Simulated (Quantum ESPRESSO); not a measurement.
## Projected density-of-states run, with input and output: Ni$_{3}$P$_{4}$ (part 1 of 2)

The run: projected density-of-states run of Ni$_{3}$P$_{4}$ (P-43m, 7 atoms in the cell). Method and program: Kohn-Sham DFT of a periodic cell, LDA with D2, DFT+U, GBRV 1.5 LDA, spin-polarised (Quantum ESPRESSO 7.5).

The structure was made by swapping elements on the sites of another compound; it need not be a known phase.

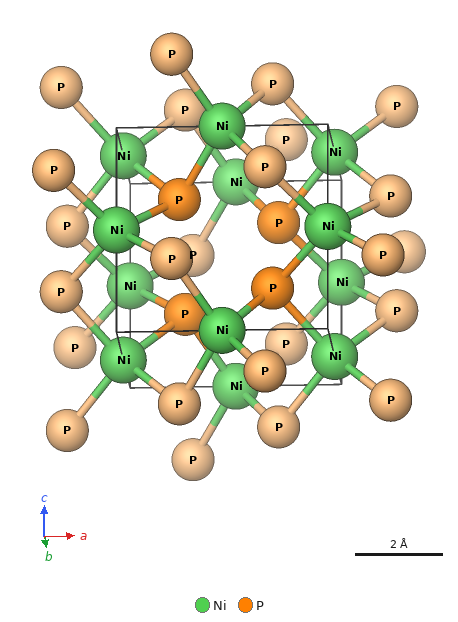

*The structure as given in the input (ball-and-stick view of the cell of the calculation, seen at an oblique angle; neighbours outside the cell are drawn fainter).*

Near neighbours in the crystal (not all of them lie inside the picture): Ni has 4 P at 2.22 Å; P has 3 Ni at 2.22 Å.

### Key numbers

- outcome: converged
- space group (tolerance 0.01 Å): P-43m (215)
- electrons treated: 74
- free energy: −14850.2825 eV
- Fermi energy of the self-consistent step: 8.665 eV
- gap on the k-point mesh: none (metallic)
- net moment of the cell: 0.00 μB
- integrated absolute moment: 0.00 μB
- pressure: −16.51 GPa
- largest force (length of the vector): 0.345 eV/Å
- hardware: 1 thread of Intel Xeon (Sapphire Rapids), 16 GiB of memory available, shared host
- wall time: 3.7 min
- peak memory: 0.4 GiB

### Remarks

Further notes kept with the run: D2 scale of PBE kept for another functional; eigenvalues not converged. Points of doubt noted for this run: coarse mesh; d2 scale of pbe kept for another functional. The cell is under a tension of 16.5 GPa at this level, so it is not at its equilibrium volume.

### Input file
```
&CONTROL
  calculation = 'scf'
  prefix = 'pwscf'
  outdir = './tmp'
  pseudo_dir = './pseudo'
  tprnfor = .true.
  tstress = .true.
  disk_io = 'low'
/
&SYSTEM
  ibrav = 0
  nat = 7
  ntyp = 2
  ecutwfc = 45
  ecutrho = 360
  nbnd = 52
  occupations = 'smearing'
  smearing = 'fd'
  degauss = 0.01469973
  nspin = 2
  starting_magnetization(1) = 0.0556
  starting_magnetization(2) = 0
  vdw_corr = 'grimme-d2'
/
&ELECTRONS
  conv_thr = 1.4d-09
  electron_maxstep = 120
  mixing_beta = 0.3
/
ATOMIC_SPECIES
Ni    58.6934 ni_lda_v1.4.uspp.F.UPF
P     30.9738 p_lda_v1.5.uspp.F.UPF
CELL_PARAMETERS angstrom
   4.8954891900    0.0000000000    0.0000000000
   0.0000000000    4.8954891900    0.0000000000
   0.0000000000    0.0000000000    4.8954891900
ATOMIC_POSITIONS crystal
Ni     0.0000000000    0.0000000000    0.5000000000
Ni     0.5000000000    0.0000000000    0.0000000000
Ni     0.0000000000    0.5000000000    0.0000000000
P      0.7206873300    0.7206873300    0.7206873300
P      0.2793126700    0.2793126700    0.7206873300
P      0.2793126700    0.7206873300    0.2793126700
P      0.7206873300    0.2793126700    0.2793126700
K_POINTS automatic
3 3 3 0 0 0
HUBBARD {ortho-atomic}
U Ni-3d 4.0
```

### File nscf.in
```
&CONTROL
  calculation = 'nscf'
  prefix = 'pwscf'
  outdir = './tmp'
  pseudo_dir = './pseudo'
  disk_io = 'low'
/
&SYSTEM
  ibrav = 0
  nat = 7
  ntyp = 2
  ecutwfc = 45
  ecutrho = 360
  nbnd = 52
  occupations = 'tetrahedra_opt'
  nspin = 2
  starting_magnetization(1) = 0.0556
  starting_magnetization(2) = 0
  vdw_corr = 'grimme-d2'
/
&ELECTRONS
  conv_thr = 1d-08
  electron_maxstep = 120
  mixing_beta = 0.3
/
ATOMIC_SPECIES
Ni    58.6934 ni_lda_v1.4.uspp.F.UPF
P     30.9738 p_lda_v1.5.uspp.F.UPF
CELL_PARAMETERS angstrom
   4.8954891900    0.0000000000    0.0000000000
   0.0000000000    4.8954891900    0.0000000000
   0.0000000000    0.0000000000    4.8954891900
ATOMIC_POSITIONS crystal
Ni     0.0000000000    0.0000000000    0.5000000000
Ni     0.5000000000    0.0000000000    0.0000000000
Ni     0.0000000000    0.5000000000    0.0000000000
P      0.7206873300    0.7206873300    0.7206873300
P      0.2793126700    0.2793126700    0.7206873300
P      0.2793126700    0.7206873300    0.2793126700
P      0.7206873300    0.2793126700    0.2793126700
K_POINTS automatic
5 5 5 0 0 0
HUBBARD {ortho-atomic}
U Ni-3d 4.0
```

### File projwfc.in
```
&PROJWFC
  prefix = 'pwscf'
  outdir = './tmp'
  filpdos = 'p'
  Emin = -6
  Emax = 19
  DeltaE = 0.05
/
```

Run as:
```bash
OMP_NUM_THREADS=1 pw.x -in pw.in > pw.out
OMP_NUM_THREADS=1 pw.x -in nscf.in > nscf.out
OMP_NUM_THREADS=1 projwfc.x -in projwfc.in > projwfc.out
```

### Output
```
This program is part of the open-source Quantum ESPRESSO suite
     for quantum simulation of materials; please cite
         "P. Giannozzi et al., J. Phys.:Condens. Matter 21 395502 (2009);
         "P. Giannozzi et al., J. Phys.:Condens. Matter 29 465901 (2017);
         "P. Giannozzi et al., J. Chem. Phys. 152 154105 (2020);
          URL
     in publications or presentations arising from this work. More details at

     Message from routine setup:
     using ibrav=0 with symmetry is DISCOURAGED, use correct ibrav instead

     G-vector sticks info
     --------------------
     sticks:   dense  smooth     PW     G-vecs:    dense   smooth      PW
     Sum        2449    1225    349                91383    32423    4801

     Using Slab Decomposition

     bravais-lattice index     =            0
     lattice parameter (alat)  =       9.2511  a.u.
     unit-cell volume          =     791.7442 (a.u.)^3
     number of atoms/cell      =            7
     number of atomic types    =            2
     number of electrons       =        74.00
     number of Kohn-Sham states=           52
     kinetic-energy cutoff     =      45.0000  Ry
     charge density cutoff     =     360.0000  Ry
     scf convergence threshold =      1.4E-09
     mixing beta               =       0.3000
     number of iterations used =            8  plain     mixing
     Exchange-correlation=  SLA  PZ   NOGX NOGC
                           (   1   1   0   0   0   0   0)
     Hubbard projectors: ortho-atomic
     Hubbard parameters of DFT+U (Dudarev formulation) in eV:
     U(Ni-3d) =  4.0000

     Internal variables: lda_plus_u =T, lda_plus_u_kind = 0

     Internal variables: orbital_resolved =F, hub_pot_fix =F, apply_U = F

     celldm(1)=   9.251134  celldm(2)=   0.000000  celldm(3)=   0.000000
     celldm(4)=   0.000000  celldm(5)=   0.000000  celldm(6)=   0.000000

     crystal axes: (cart. coord. in units of alat)
               a(1) = (   1.000000   0.000000   0.000000 )
               a(2) = (   0.000000   1.000000   0.000000 )
               a(3) = (   0.000000   0.000000   1.000000 )

     reciprocal axes: (cart. coord. in units 2 pi/alat)
               b(1) = (  1.000000  0.000000  0.000000 )
               b(2) = (  0.000000  1.000000  0.000000 )
               b(3) = (  0.000000  0.000000  1.000000 )

     PseudoPot. # 1 for Ni read from file:
     ni_lda_v1.4.uspp.F.UPF
     Pseudo is Ultrasoft + core correction, Zval = 18.0
     Generated by new atomic code, or converted to UPF format
     Using radial grid of  865 points,  6 beta functions with:
                l(1) =   0
                l(2) =   0
                l(3) =   1
                l(4) =   1
                l(5) =   2
                l(6) =   2
     Q(r) pseudized with 10 coefficients,  rinner =    0.980   0.980   0.980
                                                       0.980   0.980

     PseudoPot. # 2 for P  read from file:
     p_lda_v1.5.uspp.F.UPF
     Pseudo is Ultrasoft + core correction, Zval =  5.0
     Generated by new atomic code, or converted to UPF format
     Using radial grid of  903 points,  6 beta functions with:
                l(1) =   0
                l(2) =   0
                l(3) =   1
                l(4) =   1
                l(5) =   2
                l(6) =   2
     Q(r) pseudized with  8 coefficients,  rinner =    1.300   1.300   1.300
                                                       1.300   1.300

     atomic species   valence    mass     pseudopotential
     Ni               18.00    58.69340     Ni( 1.00)
     P                 5.00    30.97380     P ( 1.00)

     Starting magnetic structure
     atomic species   magnetization
     Ni              0.056
     P               0.000

     24 Sym. Ops. (no inversion) found

   Cartesian axes

     site n.     atom                  positions (alat units)
         1        Ni     tau(   1) = (   0.0000000   0.0000000   0.5000000  )
         2        Ni     tau(   2) = (   0.5000000   0.0000000   0.0000000  )
         3        Ni     tau(   3) = (   0.0000000   0.5000000   0.0000000  )
         4        P      tau(   4) = (   0.7206873   0.7206873   0.7206873  )
         5        P      tau(   5) = (   0.2793127   0.2793127   0.7206873  )
         6        P      tau(   6) = (   0.2793127   0.7206873   0.2793127  )
         7        P      tau(   7) = (   0.7206873   0.2793127   0.2793127  )

     -------------------------------------------------
     Parameters for Dispersion (Grimme-D2) Correction:
     -------------------------------------------------
       atom      VdW radius       C_6

        Ni         2.952        374.666
        P          3.222        271.980

     number of k points=     4  Fermi-Dirac smearing, width (Ry)=  0.0147
                       cart. coord. in units 2pi/alat
        k(    1) = (   0.0000000   0.0000000   0.0000000), wk =   0.0370370
        k(    2) = (   0.0000000   0.0000000   0.3333333), wk =   0.2222222
        k(    3) = (   0.0000000   0.3333333   0.3333333), wk =   0.4444444
        k(    4) = (   0.3333333   0.3333333   0.3333333), wk =   0.2962963

     Dense  grid:    91383 G-vectors     FFT dimensions: (  60,  60,  60)

     Smooth grid:    32423 G-vectors     FFT dimensions: (  40,  40,  40)

     Check: negative core charge=   -0.000002
     Generating pointlists ...
     new r_m :   0.1866 (alat units)  1.7267 (a.u.) for type    1
     new r_m :   0.1866 (alat units)  1.7267 (a.u.) for type    2

     Initial potential from superposition of free atoms

     starting charge      67.9994, renormalised to      74.0000

     STARTING HUBBARD OCCUPATIONS:

     =================== HUBBARD OCCUPATIONS ===================
     ------------------------ ATOM    1 ------------------------
     Tr[ns(  1)] (up, down, total) =   5.00000  3.00000  8.00000
     Atomic magnetic moment for atom   1 =   2.00000
     SPIN  1
     eigenvalues:
       1.000  1.000  1.000  1.000  1.000
     eigenvectors (columns):
       1.000  0.000  0.000  0.000  0.000
       0.000  1.000  0.000  0.000  0.000
       0.000  0.000  1.000  0.000  0.000
       0.000  0.000  0.000  1.000  0.000
       0.000  0.000  0.000  0.000  1.000
     occupation matrix ns (before diag.):
       1.000  0.000  0.000  0.000  0.000
       0.000  1.000  0.000  0.000  0.000
       0.000  0.000  1.000  0.000  0.000
       0.000  0.000  0.000  1.000  0.000
       0.000  0.000  0.000  0.000  1.000
     SPIN  2
     eigenvalues:
       0.600  0.600  0.600  0.600  0.600
     eigenvectors (columns):
       1.000  0.000  0.000  0.000  0.000
       0.000  1.000  0.000  0.000  0.000
       0.000  0.000  1.000  0.000  0.000
       0.000  0.000  0.000  1.000  0.000
       0.000  0.000  0.000  0.000  1.000
     occupation matrix ns (before diag.):
       0.600  0.000  0.000  0.000  0.000
       0.000  0.600  0.000  0.000  0.000
       0.000  0.000  0.600  0.000  0.000
       0.000  0.000  0.000  0.600  0.000
       0.000  0.000  0.000  0.000  0.600
     ------------------------ ATOM    2 ------------------------
     Tr[ns(  2)] (up, down, total) =   5.00000  3.00000  8.00000
     Atomic magnetic moment for atom   2 =   2.00000
     SPIN  1
     eigenvalues:
       1.000  1.000  1.000  1.000  1.000
     eigenvectors (columns):
       1.000  0.000  0.000  0.000  0.000
       0.000  1.000  0.000  0.000  0.000
       0.000  0.000  1.000  0.000  0.000
       0.000  0.000  0.000  1.000  0.000
       0.000  0.000  0.000  0.000  1.000
     occupation matrix ns (before diag.):
       1.000  0.000  0.000  0.000  0.000
       0.000  1.000  0.000  0.000  0.000
       0.000  0.000  1.000  0.000  0.000
       0.000  0.000  0.000  1.000  0.000
       0.000  0.000  0.000  0.000  1.000
     SPIN  2
     eigenvalues:
       0.600  0.600  0.600  0.600  0.600
     eigenvectors (columns):
       1.000  0.000  0.000  0.000  0.000
       0.000  1.000  0.000  0.000  0.000
       0.000  0.000  1.000  0.000  0.000
       0.000  0.000  0.000  1.000  0.000
       0.000  0.000  0.000  0.000  1.000
     occupation matrix ns (before diag.):
       0.600  0.000  0.000  0.000  0.000
       0.000  0.600  0.000  0.000  0.000
       0.000  0.000  0.600  0.000  0.000
       0.000  0.000  0.000  0.600  0.000
       0.000  0.000  0.000  0.000  0.600
     ------------------------ ATOM    3 ------------------------
     Tr[ns(  3)] (up, down, total) =   5.00000  3.00000  8.00000
     Atomic magnetic moment for atom   3 =   2.00000
     SPIN  1
     eigenvalues:
       1.000  1.000  1.000  1.000  1.000
     eigenvectors (columns):
       1.000  0.000  0.000  0.000  0.000
       0.000  1.000  0.000  0.000  0.000
       0.000  0.000  1.000  0.000  0.000
       0.000  0.000  0.000  1.000  0.000
       0.000  0.000  0.000  0.000  1.000
     occupation matrix ns (before diag.):
       1.000  0.000  0.000  0.000  0.000
       0.000  1.000  0.000  0.000  0.000
       0.000  0.000  1.000  0.000  0.000
       0.000  0.000  0.000  1.000  0.000
       0.000  0.000  0.000  0.000  1.000
     SPIN  2
     eigenvalues:
       0.600  0.600  0.600  0.600  0.600
     eigenvectors (columns):
       1.000  0.000  0.000  0.000  0.000
       0.000  1.000  0.000  0.000  0.000
       0.000  0.000  1.000  0.000  0.000
       0.000  0.000  0.000  1.000  0.000
       0.000  0.000  0.000  0.000  1.000
     occupation matrix ns (before diag.):
       0.600  0.000  0.000  0.000  0.000
       0.000  0.600  0.000  0.000  0.000
       0.000  0.000  0.600  0.000  0.000
       0.000  0.000  0.000  0.600  0.000
       0.000  0.000  0.000  0.000  0.600

     Number of occupied Hubbard levels =   24.0000

     Atomic wfc used for Hubbard projectors are orthogonalized

     Starting wfcs are   55 randomized atomic wfcs

     Self-consistent Calculation

     iteration #  1     ecut=    45.00 Ry     beta= 0.30
     Davidson diagonalization with overlap
     ethr =  1.00E-02,  avg # of iterations =  6.9

     =================== HUBBARD OCCUPATIONS ===================
     ------------------------ ATOM    1 ------------------------
     Tr[ns(  1)] (up, down, total) =   0.89706  0.56789  1.46495
     Atomic magnetic moment for atom   1 =   0.32918
     SPIN  1
     eigenvalues:
       0.159  0.166  0.166  0.194  0.212
     eigenvectors (columns):
      -0.000  0.000 -0.000  1.000 -0.000
      -0.000  0.673 -0.740 -0.000 -0.000
      -0.000  0.740  0.673  0.000 -0.000
       0.000 -0.000  0.000 -0.000 -1.000
       1.000  0.000  0.000  0.000  0.000
     occupation matrix ns (before diag.):
       0.194 -0.000  0.000  0.000  0.000
      -0.000  0.166 -0.000  0.000  0.000
       0.000 -0.000  0.166  0.000  0.000
       0.000  0.000  0.000  0.212 -0.000
       0.000  0.000  0.000 -0.000  0.159
     SPIN  2
     eigenvalues:
       0.103  0.103  0.113  0.119  0.131
     eigenvectors (columns):
      -0.000  0.000  0.000 -1.000  0.000
      -0.790  0.613 -0.000  0.000  0.000
      -0.613 -0.790 -0.000 -0.000  0.000
       0.000 -0.000 -0.000  0.000  1.000
       0.000  0.000 -1.000 -0.000 -0.000
     occupation matrix ns (before diag.):
       0.119 -0.000  0.000  0.000  0.000
      -0.000  0.103 -0.000  0.000  0.000
       0.000 -0.000  0.103  0.000  0.000
       0.000  0.000  0.000  0.131 -0.000
       0.000  0.000  0.000 -0.000  0.113
     ------------------------ ATOM    2 ------------------------
     Tr[ns(  2)] (up, down, total) =   0.89706  0.56789  1.46495
     Atomic magnetic moment for atom   2 =   0.32918
     SPIN  1
     eigenvalues:
       0.159  0.166  0.166  0.194  0.212
     eigenvectors (columns):
       0.000 -0.000  0.000 -0.500 -0.866
      -0.000 -0.276  0.961  0.000  0.000
      -1.000  0.000 -0.000  0.000 -0.000
       0.000  0.000 -0.000  0.866 -0.500
       0.000  0.961  0.276 -0.000 -0.000
     occupation matrix ns (before diag.):
       0.208 -0.000  0.000  0.008  0.000
      -0.000  0.166 -0.000  0.000  0.000
       0.000 -0.000  0.159  0.000  0.000
       0.008  0.000  0.000  0.199 -0.000
       0.000  0.000  0.000 -0.000  0.166
     SPIN  2
     eigenvalues:
       0.103  0.103  0.113  0.119  0.131
     eigenvectors (columns):
      -0.000  0.000 -0.000  0.500 -0.866
      -0.255  0.967  0.000 -0.000  0.000
      -0.000  0.000 -1.000 -0.000 -0.000
       0.000 -0.000  0.000 -0.866 -0.500
       0.967  0.255 -0.000  0.000 -0.000
     occupation matrix ns (before diag.):
       0.128 -0.000  0.000  0.005  0.000
      -0.000  0.103 -0.000  0.000  0.000
       0.000 -0.000  0.113  0.000  0.000
       0.005  0.000  0.000  0.122 -0.000
       0.000  0.000  0.000 -0.000  0.103
     ------------------------ ATOM    3 ------------------------
     Tr[ns(  3)] (up, down, total) =   0.89706  0.56789  1.46495
     Atomic magnetic moment for atom   3 =   0.32918
     SPIN  1
     eigenvalues:
       0.159  0.166  0.166  0.194  0.212
     eigenvectors (columns):
      -0.000  0.000  0.000 -0.500 -0.866
      -1.000 -0.000  0.000 -0.000  0.000
      -0.000  0.396 -0.918 -0.000  0.000
       0.000 -0.000 -0.000 -0.866  0.500
       0.000 -0.918 -0.396  0.000 -0.000
     occupation matrix ns (before diag.):
       0.208 -0.000  0.000 -0.008  0.000
      -0.000  0.159 -0.000  0.000  0.000
       0.000 -0.000  0.166  0.000  0.000
      -0.008  0.000  0.000  0.199 -0.000
       0.000  0.000  0.000 -0.000  0.166
     SPIN  2
     eigenvalues:
       0.103  0.103  0.113  0.119  0.131
     eigenvectors (columns):
      -0.000 -0.000 -0.000  0.500  0.866
      -0.000  0.000 -1.000  0.000 -0.000
      -0.390  0.921  0.000  0.000 -0.000
       0.000  0.000  0.000  0.866 -0.500
       0.921  0.390 -0.000 -0.000  0.000
     occupation matrix ns (before diag.):
       0.128 -0.000  0.000 -0.005  0.000
      -0.000  0.113 -0.000  0.000  0.000
       0.000 -0.000  0.103  0.000  0.000
      -0.005  0.000  0.000  0.122 -0.000
       0.000  0.000  0.000 -0.000  0.103

     Number of occupied Hubbard levels =    4.3948

     total energy              =   -1043.59098110 Ry
     estimated scf accuracy    <     150.43175517 Ry

     total magnetization       =     1.14 Bohr mag/cell
     absolute magnetization    =     1.31 Bohr mag/cell

     iteration #  2     ecut=    45.00 Ry     beta= 0.30
     Davidson diagonalization with overlap
     ethr =  1.00E-02,  avg # of iterations =  3.0

     total energy              =   -1088.75039376 Ry
     estimated scf accuracy    <      64.91356330 Ry

     total magnetization       =     0.15 Bohr mag/cell
     absolute magnetization    =     0.17 Bohr mag/cell

     iteration #  3     ecut=    45.00 Ry     beta= 0.30
     Davidson diagonalization with overlap
     ethr =  1.00E-02,  avg # of iterations =  2.1

     total energy              =   -1088.94300241 Ry
     estimated scf accuracy    <      14.95991507 Ry

     total magnetization       =     0.18 Bohr mag/cell
     absolute magnetization    =     0.22 Bohr mag/cell

     iteration #  4     ecut=    45.00 Ry     beta= 0.30
     Davidson diagonalization with overlap
     ethr =  1.00E-02,  avg # of iterations =  2.0

     total energy              =   -1090.30819811 Ry
     estimated scf accuracy    <       2.01575725 Ry

     total magnetization       =     0.85 Bohr mag/cell
     absolute magnetization    =     1.04 Bohr mag/cell

     iteration #  5     ecut=    45.00 Ry     beta= 0.30
     Davidson diagonalization with overlap
     ethr =  2.72E-03,  avg # of iterations =  2.8

     total energy              =   -1091.90497018 Ry
     estimated scf accuracy    <      12.37323302 Ry

     total magnetization       =     0.06 Bohr mag/cell
     absolute magnetization    =     0.10 Bohr mag/cell

     iteration #  6     ecut=    45.00 Ry     beta= 0.30
     Davidson diagonalization with overlap
     ethr =  2.72E-03,  avg # of iterations =  2.0
```
